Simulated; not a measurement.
# Relaxation around Ir on the W site in Na₂WO₄

Ir on the W site in Na₂WO₄, a crystal with space group Fd3̄m: charge state −1, in a supercell of 56 atoms. The atoms were relaxed with PBEsol.

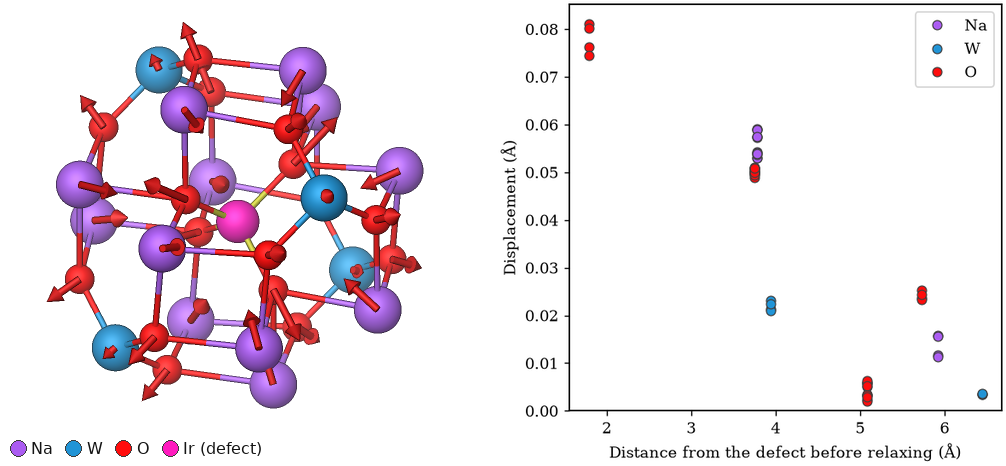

Left: the surroundings of the defect before relaxing, with arrows 18 times as long as the displacements. Right: how far each other atom moves.

The nearest neighbours of the Ir atom are four O. Their distance from it grows from 1.79 to 1.87 Å on average. The largest displacement of another atom is 0.08 Å; beyond 4.6 Å, half the shortest distance between a defect and its periodic image, no atom moves by more than 0.03 Å.

Run time: 55 s on 4 threads of Arm Neoverse V1, shared host (relaxation of atoms, PBEsol, Na16IrW7O32, 56 atoms, charge -1, k-mesh 1×1×1, cutoff 420 eV).
